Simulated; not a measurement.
# Moving the knobs of a GW run on Sr2TaGaO6 (I4/m)

Aim: change settings of a G0W0 run on Sr2TaGaO6 (I4/m) and see what moves.

Main program and level: unnamed code; G0W0 on r2SCAN, plane waves, PAW; PAW set soft_1.

## Step 1: Set-up

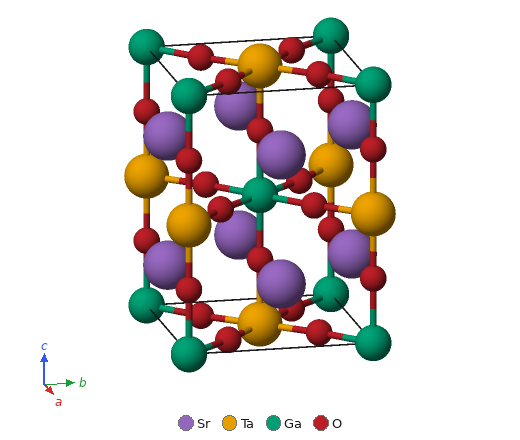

The starting structure, seen slightly off an axis (strontium purple, tantalum orange, gallium teal, oxygen red). This picture shows the conventional cell, with its axes. Some periodic images of atoms are drawn too.

Structure file:

```cif
data_structure
_symmetry_space_group_name_H-M 'P 1'
_symmetry_Int_Tables_number 1
_cell_length_a 5.5790
_cell_length_b 5.5790
_cell_length_c 5.5790
_cell_angle_alpha 120.042
_cell_angle_beta 120.042
_cell_angle_gamma 89.927
_cell_volume 122.71
loop_
_atom_site_label
_atom_site_type_symbol
_atom_site_fract_x
_atom_site_fract_y
_atom_site_fract_z
_atom_site_occupancy
Sr1 Sr 0.75000 0.25000 0.50000 1
Sr2 Sr 0.25000 0.75000 0.50000 1
Ta3 Ta 0.50000 0.50000 0.00000 1
Ga4 Ga 0.00000 0.00000 0.00000 1
O5 O 0.24990 0.24990 0.00000 1
O6 O 0.75010 0.75010 0.00000 1
O7 O 0.23270 0.26710 0.49980 1
O8 O 0.26710 0.76730 0.03440 1
O9 O 0.76730 0.73290 0.50020 1
O10 O 0.73290 0.23270 0.96560 1
```

The cell and positions come from the Crystallography Open Database and are kept as given unless a step says otherwise. Spin-orbit coupling is left out unless a step names it.

## Step 2: The base run: 4×4×4 mesh, 262 empty bands, screening to 96 eV, plasmon pole, PAW set soft_1 files

Now the one-shot GW correction: screening in the RPA, then the self-energy of the levels asked for. This step takes PAW set soft_1 files.

File input.yaml:

```yaml
crystal:
  lattice:
    - [-2.787695, 2.787695, 3.94745]
    - [2.787695, -2.787695, 3.94745]
    - [2.787695, 2.787695, -3.94745]
  atoms:
    - { symbol: Sr, position: [0.75, 0.25, 0.5] }
    - { symbol: Sr, position: [0.25, 0.75, 0.5] }
    - { symbol: Ta, position: [0.5, 0.5, 0.0] }
    - { symbol: Ga, position: [0.0, 0.0, 0.0] }
    - { symbol: O, position: [0.2499, 0.2499, 0.0] }
    - { symbol: O, position: [0.7501, 0.7501, 0.0] }
    - { symbol: O, position: [0.2327, 0.2671, 0.4998] }
    - { symbol: O, position: [0.2671, 0.7673, 0.0344] }
    - { symbol: O, position: [0.7673, 0.7329, 0.5002] }
    - { symbol: O, position: [0.7329, 0.2327, 0.9656] }
kpoints:
  mp_grid: { grid: [4, 4, 4] }
hamiltonian:
  xc: r2scan
  pseudopotentials: { kind: paw, paw: { folder: soft_1 } }
scf:
  occupations: { method: fixed }
gw:
  n_empty_bands: 262
  ecut_chi: 96
  qp_bands: [v3, c3]
  qp_kpoints: band_edges
  screening: { model: godby_needs }
```

On the command line:

```console
dft run input.yaml --threads 2 --pin off --max-ram 92160MiB --backend cuda --events-out ev --progress --plain --runs-dir out --devices 1 --max-vram 13GiB
```

Numbers of over 12 decimals in the logs are rounded to 6 here.

Output:

```text
GPUs: using 1 of 1 available (devices: 1).
Engine: dft, x86_64-unknown-linux-gnu
Pseudopotentials: kind: paw
Pseudopotential: Sr, paw, valence charge 10, recommended cutoff 500 eV (meta_gga), soft_1/Sr.paw
Pseudopotential: Ta, paw, valence charge 13, recommended cutoff 500 eV (meta_gga), soft_1/Ta.paw
Pseudopotential: Ga, paw, valence charge 13, recommended cutoff 500 eV (meta_gga), soft_1/Ga.paw
Pseudopotential: O, paw, valence charge 6, recommended cutoff 500 eV (meta_gga), soft_1/O.paw
Functional definition: r2SCAN
  parameter k0 = 0.174
  parameter k1 = 0.065
  parameter a1 = 4.9479
  exchange = r2scan_x(k0 = k0, k1 = k1, a1 = a1)
  correlation = r2scan_c
device memory: the entry about to start is reckoned to put 2.5 GiB on a device that reports 49.2 GiB free (of which the cap on the GPU budget leaves the run 13.0 GiB)
GPU FFT provider: cuFFT
GPU libraries: cuBLAS 13.8.2, cuFFT 12.4.0, cuSOLVER 12.3.4
Crystal: 10 atoms, lattice volume = 122.706 Å³
Basis set: ecut = 500 eV, 3119 PW (Γ), exchange–correlation on 180×180×180 points (64 copies of the dense FFT grid, shifted against one another)
Bands: 51, of which v1, the nominal top of the filled ones, is band 41 counted from 1 (40 counted from 0)
Symmetry: 8 space group operations
Space group: I4/m (ITA 87), of the structure as read, at distance tolerance 5.0e-5 Å
k-points: 14 of 64
Non-local potential: Sr, projectors of the file, l = 0: 3, l = 1: 2, l = 2: 2
Non-local potential: Ta, projectors of the file, l = 0: 3, l = 1: 2, l = 2: 2, l = 3: 1
Non-local potential: Ga, projectors of the file, l = 0: 2, l = 1: 2, l = 2: 3, l = 3: 1
Non-local potential: O, projectors of the file, l = 0: 2, l = 1: 2, l = 2: 1
PAW form: soft (Blöchl's): semilocal exchange-correlation on the pseudo side does not see the compensation charge
PAW frozen core: Sr, regenerated for the run's functional (the file was generated under x = pbe(κ = 0.804, μ = 0.219515), c = pbe(β = 0.066725))
PAW frozen core: Ta, regenerated for the run's functional (the file was generated under x = pbe(κ = 0.804, μ = 0.219515), c = pbe(β = 0.066725))
PAW frozen core: Ga, regenerated for the run's functional (the file was generated under x = pbe(κ = 0.804, μ = 0.219515), c = pbe(β = 0.066725))
PAW frozen core: O, regenerated for the run's functional (the file was generated under x = pbe(κ = 0.804, μ = 0.219515), c = pbe(β = 0.066725))
PAW one-centre angular grid: Sr, 302 points (default); XC on 160 Gauss nodes
PAW one-centre angular grid: Ta, 590 points (default); XC on 160 Gauss nodes
PAW one-centre angular grid: Ga, 590 points (default); XC on 160 Gauss nodes
PAW one-centre angular grid: O, 302 points (default); XC on 160 Gauss nodes
[...]
NSCF: frozen V_eff on 1 k-points
SCF converged after 9 iterations
Free energy (F): -24272.170616 eV
Harris-Foulkes:  -24272.170616 eV  (|F-HF|=6.30e-9)
Internal energy: -24272.170616 eV  (E = F + TS)
E sigma→0 (E₀):  -24272.170616 eV
Fermi energy:    9.653866 eV
--- Per-component energies (eV) ---
  E_band       = -299.514451
  E_kinetic    = 1994.203248
  E_local      = -5132.373009  (includes V_loc(G=0)·N_el)
  E_nonlocal   = 683.925208
  E_hartree    = 2132.146303
  E_xc         = -1122.668240
  E_vxc        = -1276.009748  (∫ρ·V_xc dr)
  E_paw        = -16765.291095  (= ΣΔE_a)
  E_vpaw       = -906.401558  (= ΣTr[D̂ρ^β])
  E_aug_tail   = 0.001812  (compensation charges beyond the density's cutoff)
  E_vtau       = 72.852756  (kinetic-family band-sum trace: ∫τ·v_τ [+ j·A + Jᵃ·Aᵃ] dr)
  E_ewald      = -6060.221522
  E_core_change = -1.893322  (= ΣΔE_core)
  E_smearing   = -0.000000  (= −TS)
  E_closure    = 0.000000  (closes the sum)
  Σ components = -24272.170616   (vs F -24272.170616, Δ=0.00e0)
--- Band table (eV; the first three rows and the last of 14) ---
  k-point 0: bands = [... 37 lower, 9.0755, 9.5762, 9.6539, 9.6539, 14.2228, 14.2228, 14.2507, 15.6782, ... 6 higher]
  k-point 1: bands = [... 37 lower, 8.7698, 9.1022, 9.1144, 9.6252, 14.3020, 14.7875, 14.8027, 16.4690, ... 6 higher]
  k-point 2: bands = [... 37 lower, 8.2142, 8.6903, 8.6937, 9.5917, 14.3948, 15.0896, 15.3724, 15.8450, ... 6 higher]
  k-point 13: bands = [... 37 lower, 8.1344, 8.7274, 8.7274, 9.5658, 14.4073, 15.3806, 15.3806, 15.5896, ... 6 higher]
--- G₀W₀: ω_p = 30.3550 eV, 64 q-points, 262 empty bands' worth ---
  eigenvalues of the whole cell's RPA ε∞ on this k-mesh (on a slab, of 1 + 4πα/V) = 3.9087, 3.9087, 3.9228; static W/v taken at q = 0 is 0.255530
  GN-PPA: 1193394/4411885 pairs with Re ω̃² < 0 across q-mesh
  bands read: the sum over 303 bands ends inside a degenerate multiplet in 2 slots, whose members it reads at an even weight; the widest, k=9: bands 303 to 304 (counted from 1) at 1/2 each
  gw.qp_kpoints: band_edges: 14 of 14 stored k-points solved, in 1 pass; an edge of the gap read off the rows below is read off those points alone
    ik  band        ε_KS         Σx   Σc(E_QP)       V_xc       Z   E_QP_lin       E_QP  E_QP is
     0    39      9.5762   -26.0455     4.6027   -21.2210  0.7974     9.3541     9.3545  root
     0    40      9.6539   -26.2062     4.6200   -21.3844  0.7967     9.4519     9.4522  root
     0    41      9.6539   -26.2062     4.6200   -21.3844  0.7967     9.4519     9.4522  root
     0    42     14.2228   -13.2300    -4.2319   -18.6440  0.8401    15.4103    15.4048  root
     0    43     14.2228   -13.2300    -4.2319   -18.6440  0.8401    15.4103    15.4048  root
     0    44     14.2507   -13.2719    -4.2434   -18.7023  0.8400    15.4429    15.4375  root
     1    39      9.1022   -25.7918     4.6001   -20.9034  0.7987     8.8137     8.8140  root
     1    40      9.1144   -25.8297     4.6012   -20.9406  0.7989     8.8262     8.8265  root
[...]
13    41      9.5658   -26.0656     4.6025   -21.2391  0.7974     9.3415     9.3418  root
    13    42     14.4073   -13.4338    -4.4869   -19.1319  0.8392    15.6247    15.6186  root
    13    43     15.3806   -15.4790    -4.3535   -21.3446  0.8241    16.9014    16.8927  root
    13    44     15.3806   -15.4790    -4.3535   -21.3446  0.8241    16.9014    16.8927  root
```

Wall time 78 s (1 × NVIDIA H100 80GB HBM3 (shared by 6 runs) with 2 threads of AMD EPYC 7R13 (Zen 3), shared host); peak memory 2.2 GiB; 2 min of CPU time.

This step gave:

```
bands summed                                 : 303
plasmon-pole fit frequency                   : 30.36 eV
RPA ε∞ on this mesh (eigenvalues)            : 3.909, 3.909, 3.923
plane waves in the screening matrix          : 259
q-points in the mesh                         : 64
G0W0 gap on the mesh                         : 5.953 eV
k of the valence top                         : 0, 0, 0
k of the conduction bottom                   : 0, 0, 0
starting gap on the mesh                     : 4.569 eV
Z at the valence top                         : 0.7967
Z at the conduction bottom                   : 0.8401
least direct G0W0 gap on the computed points : 5.953 eV
```

The gap on the mesh goes from 4.57 eV to 5.95 eV, a correction of +1.38 eV. Between the two edge states, bare exchange in place of the xc potential would open the gap by 10.24 eV, and correlation takes back 8.85 eV.

## Step 3: Variant: plasmon pole at a typed frequency

input.yaml: that of step 2 with these lines changed.

```diff
@@ -24,4 +24,4 @@
 gw:
-  n_empty_bands: 262
-  ecut_chi: 96
+  n_empty_bands: 278
+  ecut_chi: 100
   qp_bands: [v3, c3]
@@ -29 +29,2 @@
   screening: { model: godby_needs }
+  plasmon_pole_fit_frequency: 25
```

Output:

```text
GPUs: using 1 of 1 available (devices: 1).
[...]
GPU FFT provider: cuFFT
GPU libraries: cuBLAS 13.8.2, cuFFT 12.4.0, cuSOLVER 12.3.4
Crystal: 10 atoms, lattice volume = 122.706 Å³
Basis set: ecut = 500 eV, 3119 PW (Γ), exchange–correlation on 180×180×180 points (64 copies of the dense FFT grid, shifted against one another)
Bands: 51, of which v1, the nominal top of the filled ones, is band 41 counted from 1 (40 counted from 0)
[... 1 set-up line as in the run before ...]
[...]
k-points: 14 of 64
[...]
GPU buffer pool allocated for 91125 grid points (all kernels)
[...]
SCF iter   1: F=—  HF=-24271.971265 eV  |F-HF|=—  |Δ(HF+E_count)|=         —  Δρ=7.09e-2  dr2=3.99e0  dr2_τ=5.44e-1  ethr=3.10e-3  ⟨swp⟩=5.6  Hψ=2735  notcnv=0  defer=98
[...]
SCF iter   9: F=-24272.170616 eV  HF=-24272.170616 eV  |F-HF|=6.30e-9  |Δ(HF+E_count)|=   2.08e-7  Δρ=6.26e-6  dr2=3.13e-8  dr2_τ=5.28e-9  ethr=1.22e-10  ⟨swp⟩=15.7  Hψ=3806  notcnv=0
SCF 1 converged in 9 iterations: F = -24272.170616 eV  dr2 = 3.13e-8
[...]
NSCF: frozen V_eff on 14 k-points
[...]
G₀W₀ screening: q 1/14
[... further progress lines ...]
[...]
SCF converged after 9 iterations
Free energy (F): -24272.170616 eV
[...]
Internal energy: -24272.170616 eV  (E = F + TS)
E sigma→0 (E₀):  -24272.170616 eV
Fermi energy:    9.653866 eV
[...]
--- Band table (eV; the first three rows and the last of 14) ---
  k-point 0: bands = [... 37 lower, 9.0755, 9.5762, 9.6539, 9.6539, 14.2228, 14.2228, 14.2507, 15.6782, ... 6 higher]
  k-point 1: bands = [... 37 lower, 8.7698, 9.1022, 9.1144, 9.6252, 14.3020, 14.7875, 14.8027, 16.4690, ... 6 higher]
  k-point 2: bands = [... 37 lower, 8.2142, 8.6903, 8.6937, 9.5917, 14.3948, 15.0896, 15.3724, 15.8450, ... 6 higher]
  k-point 13: bands = [... 37 lower, 8.1344, 8.7274, 8.7274, 9.5658, 14.4073, 15.3806, 15.3806, 15.5896, ... 6 higher]
--- G₀W₀: ω_p = 25.0000 eV, 64 q-points, 278 empty bands' worth ---
[...]
GN-PPA: 1515334/5027113 pairs with Re ω̃² < 0 across q-mesh
[...]
0    39      9.5762   -26.0455     4.5993   -21.2210  0.7920     9.3507     9.3511  root
     0    40      9.6539   -26.2062     4.6146   -21.3844  0.7912     9.4464     9.4467  root
     0    41      9.6539   -26.2062     4.6146   -21.3844  0.7912     9.4464     9.4467  root
     0    42     14.2228   -13.2300    -4.2404   -18.6440  0.8347    15.4023    15.3963  root
     0    43     14.2228   -13.2300    -4.2404   -18.6440  0.8347    15.4023    15.3963  root
     0    44     14.2507   -13.2719    -4.2507   -18.7023  0.8344    15.4361    15.4303  root
     1    39      9.1022   -25.7918     4.5983   -20.9034  0.7929     8.8118     8.8122  root
     1    40      9.1144   -25.8297     4.6003   -20.9406  0.7932     8.8251     8.8257  root
[...]
13    41      9.5658   -26.0656     4.5991   -21.2391  0.7920     9.3381     9.3384  root
    13    42     14.4073   -13.4338    -4.4950   -19.1319  0.8332    15.6165    15.6104  root
    13    43     15.3806   -15.4790    -4.3783   -21.3446  0.8173    16.8756    16.8680  root
    13    44     15.3806   -15.4790    -4.3783   -21.3446  0.8173    16.8756    16.8680  root
```

Run time: 80 s. Hardware: 1 × NVIDIA H100 80GB HBM3 (shared by 6 runs) with 2 threads; peak memory 2.3 GiB; 2.2 min of CPU time.

The G0W0 gap on the mesh is 5.950 eV.

Against the base:

```csv
setting,base,variant
empty bands,262,278
screening cutoff (eV),96,100
plasmon pole fit frequency,-,25
```

```csv
quantity,variant,base
starting gap on the mesh,4.569,4.569
G0W0 gap on the mesh,5.950,5.953
least direct G0W0 gap on the computed points,5.950,5.953
Z at the valence top,0.791,0.797
Z at the conduction bottom,0.835,0.840
```

## Step 4: What came out

```
base                              : 5.95 eV, 78 s
plasmon pole at a typed frequency : 5.95 eV, 80 s
```

What this shows: Plasmon pole at a typed frequency: the gap moves by −0.003 eV. The variant differs from the base in empty bands, screening cutoff and plasmon pole fit frequency together, so the change can't be laid to one of them. All runs here use a coarse mesh and modest cutoffs; they test settings and are not final values. The many-body steps are scalar-relativistic: spin-orbit coupling is not in them.

[Paths, hosts, dates, memory and timing lines, banners, echoed tables and standing remarks are left out of the program output.]

[Logs are printed without paths, hosts, clocks, repeated set-up lines and the standing remarks that a program may print on its own settings, such as how far it seeks lower states.]

[Runs of the session that timed out or met a known fault of the program may be left out.]

[Cells called generated may have been cut or substituted from an entry of the Crystallography Open Database or the Materials Project.]

[Hosts, paths, dates, database ids (printed as entryN), source tags and the programs' standing remarks are cut or masked in the printed files.]
